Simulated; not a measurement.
# Ti3Nb (Pm-3m): test of the smearing width, by script

How much does the smearing width move the energy of Ti3Nb (Pm-3m)? Aim: a test of the smearing width, for Ti3Nb (Pm-3m), run from a script.

Program: an electronic-structure code, driven from Python. Level of theory: DFT r2SCAN, plane waves, PAW. These are calculated values, not measurements.

### 1 The structure

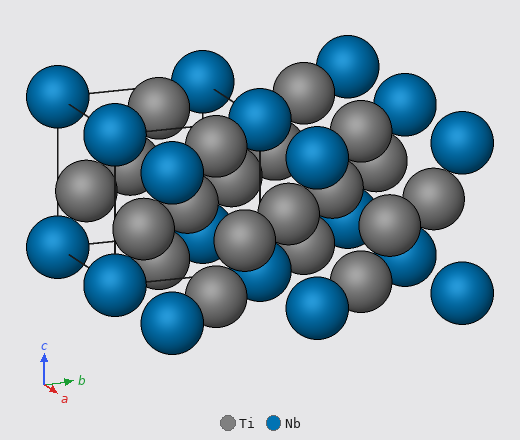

The starting structure, viewed slightly off an axis; titanium grey, niobium blue. 2×2×1 cells are drawn. Atoms on cell faces are repeated.

No structure file is read: the coordinates are typed or built in the script.

### 2 Script

Contents of smear_ti3nb.py:

```python
"""How the energy of Ti3Nb depends on the smearing."""

import logging
import sys
import warnings

import dft as az
import matplotlib.pyplot as plt

logging.basicConfig(stream=sys.stdout, format="%(levelname)s %(message)s")
log = logging.getLogger("run")
log.setLevel(logging.INFO)

warnings.simplefilter("ignore", az.DeckWarning)

xtal = (
    az.Lattice.of([4.133433, 0.0, 0.0], [0.0, 4.133433, 0.0], [0.0, 0.0, 4.133433])
    .atom("Ti", [0.0, 0.5, 0.5])
    .atom("Ti", [0.5, 0.0, 0.5])
    .atom("Ti", [0.5, 0.5, 0.0])
    .atom("Nb", [0.0, 0.0, 0.0])
)

model = (
    xtal.calculation()
    .functional("r2SCAN")
    .kpoints(length=22)
    .scf(tolerance=1e-09)
    .stress()
)

rows = []
for value in [0.3, 0.2, 0.1, 0.05]:
    r = model.occupations("fermi_dirac", width=value).run(threads=1).report
    rows.append((value, r["free_energy_ev"] / len(r["lattice"]["sites"]), r["n_iterations"], sum(r["stress_gpa"][i][i] for i in range(3)) / 3, r["n_kpoints"]))

log.info("  width (eV)   F/atom (eV)    iterations       P (GPa)      k-points")
for row in rows:
    log.info(f"{str(row[0]):>12s}  {row[1]:12.5f}  {row[2]:12d}  {row[3]:12.3f}  {row[4]:12d}")

# differences from the last row
for row in rows[:-1]:
    shift = 1000 * (row[1] - rows[-1][1])
    log.info(f"{row[0]}: {shift:+.2f} meV/atom" + ("  (within 2 meV)" if abs(shift) < 2 else ""))
plt.figure(figsize=(4.5, 3))
plt.plot([str(row[0]) for row in rows], [1000 * (row[1] - rows[-1][1]) for row in rows], "o-")
plt.xlabel("width (eV)")
plt.ylabel("F - F(last) (meV/atom)")
plt.tight_layout()
plt.savefig("smear.png", dpi=100)
```

### 3 The input behind the calls

The engine receives this input (first run):

```yaml
crystal:
  lattice:
    - [4.133433, 0.0, 0.0]
    - [0.0, 4.133433, 0.0]
    - [0.0, 0.0, 4.133433]
  atoms:
    - { symbol: Ti, position: [0.0, 0.5, 0.5] }
    - { symbol: Ti, position: [0.5, 0.0, 0.5] }
    - { symbol: Ti, position: [0.5, 0.5, 0.0] }
    - { symbol: Nb, position: [0.0, 0.0, 0.0] }
kpoints:
  mp_grid:
    grid: [5, 5, 5]
hamiltonian:
  xc: r2scan
scf:
  convergence:
    dr2_threshold: 1.0e-09
  occupations:
    method: fermi_dirac
    width: 0.3
output:
  stress: true
```

### 4 Launch

Command:

```bash
> python smear_ti3nb.py
```

The log of the run:

```text
INFO   width (eV)   F/atom (eV)    iterations       P (GPa)      k-points
INFO          0.3   -3019.30759             8         1.147            10
INFO          0.2   -3019.19076             9         0.135            10
INFO          0.1   -3019.11763             9        -0.510            10
INFO         0.05   -3019.09832             9        -0.687            10
INFO 0.3: -209.26 meV/atom
INFO 0.2: -92.44 meV/atom
INFO 0.1: -19.30 meV/atom
```

It took 15 s on 1 thread of Arm Neoverse V2, shared host; peak memory 0.59 GiB.

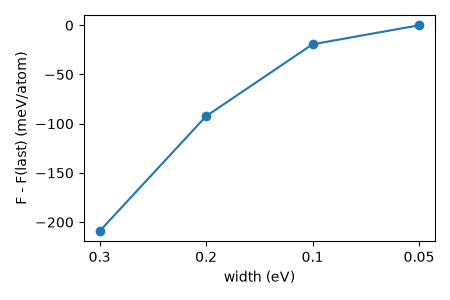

The script's own figure, smear.png.

### 5 What changed from run to run

The engine's inputs for the other runs:

Run 2, against run 1:

```diff
@@ -21 +21 @@
-    width: 0.3
+    width: 0.2
```

Run 3, against run 1:

```diff
@@ -21 +21 @@
-    width: 0.3
+    width: 0.1
```

Run 4, against run 1:

```diff
@@ -21 +21 @@
-    width: 0.3
+    width: 0.05
```

### 6 Run by run

From the records of these 4 runs:

| run | width (eV) | energy from run 4 (meV/atom) | the same at zero width (meV/atom) | pressure (GPa) | SCF cycles | CPU time (s) |
| --- | --- | --- | --- | --- | --- | --- |
| 1 | 0.3 | -209.26 | -8.27 | 1.15 | 8 | 3.5 |
| 2 | 0.2 | -92.44 | -3.67 | 0.13 | 9 | 3.8 |
| 3 | 0.1 | -19.30 | -0.45 | -0.51 | 9 | 3.1 |
| 4 | 0.05 | 0.00 | 0.00 | -0.69 | 9 | 3.1 |

Energies are free energies F = E - TS of the smeared occupations. 

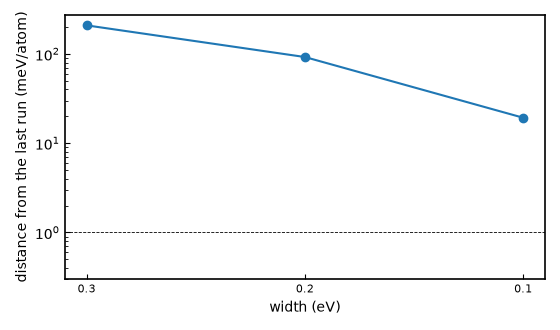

How far each run lies from the last one; the dashed line marks 1 meV/atom.

### 7 Outcome

| quantity | value |
| --- | --- |
| runs compared | 4 |
| last run but one, from the last | -19.30 meV/atom |
| within 5 meV/atom of the last run from | no earlier run |

Going from 0.05 to 0.3 eV changes F by -209.3 meV an atom. With this scheme F falls roughly as the square of the width; the report's estimate for zero width (energy_sigma0_ev) moves by only -8.3 meV. The pressure moves from -0.69 to 1.15 GPa. Reading the output:
- The mesh is modest for a metal, so energies can be off by several to tens of meV an atom and pressures by half a GPa or more; differences at equal mesh fare better.
- A Fermi-Dirac width this large means warm electrons, whose thermal share enters the free energy.
- The program warned that this SCF threshold is loose for forces or stresses.
- The narrowest width needs the finest mesh, so the last row is no converged reference.
- Pressure is positive in compression.
- The structure comes from a database of computed cells and needn't be a stable or known phase.
- The script silences the warnings on its input, which a real study should read.
